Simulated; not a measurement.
System: CeAg, space group Pm-3m (No. 221), 4 atoms in the cell.

```cif
data_structure
_symmetry_space_group_name_H-M 'Pm-3m'
_symmetry_Int_Tables_number 221
_cell_length_a 3.7883
_cell_length_b 3.7883
_cell_length_c 3.7883
_cell_angle_alpha 90.000
_cell_angle_beta 90.000
_cell_angle_gamma 90.000
_cell_volume 54.37
loop_
_atom_site_label
_atom_site_type_symbol
_atom_site_symmetry_multiplicity
_atom_site_Wyckoff_symbol
_atom_site_fract_x
_atom_site_fract_y
_atom_site_fract_z
_atom_site_occupancy
Ag1 Ag 1 a 0.00000 0.00000 0.00000 1
Ce1 Ce 1 b 0.50000 0.50000 0.50000 1
```

DFT with PBE, PAW plane waves, U = 5.9 eV, J = 0.86 eV on Ce f, spin-polarised, 6×3×6 k mesh, 420 eV cutoff.

What does the calculation give for the electronic structure?

It is a metal. The density of states at the Fermi level is about 4.1 per eV and cell (mean within 0.25 eV), or 1 per atom. By projected weight, the states within 0.3 eV of the Fermi level are Ce 5d (75 %) and Ce 6s (10 %). Over the range shown, the centre of the Ag 4d weight lies 4.5 eV below the Fermi level, and the shell is essentially full. The tallest peak in the window is at −4.7 eV; by projected weight it is Ag 4d almost alone.

This magnetic state lies 4 meV an atom above the lowest one found.

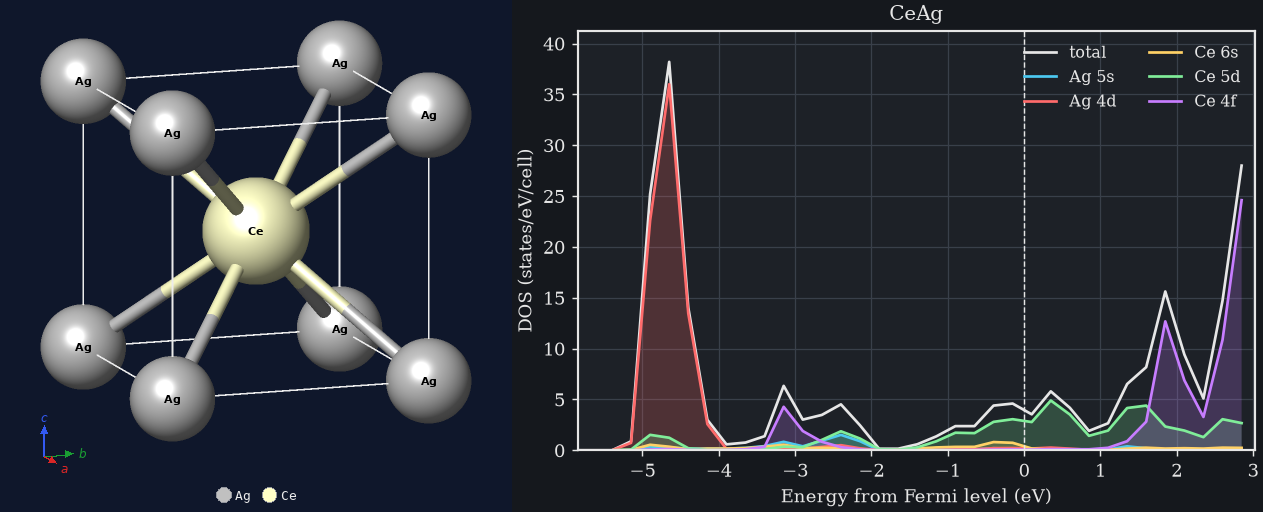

Density of states, beside the structure. Energies are counted from the Fermi level. The partial curves are projected on Löwdin-orthogonalised atomic shells.

The run behind this (4 atoms in its input) took 1.9 min on one thread (processor not recorded). The program was a development build.
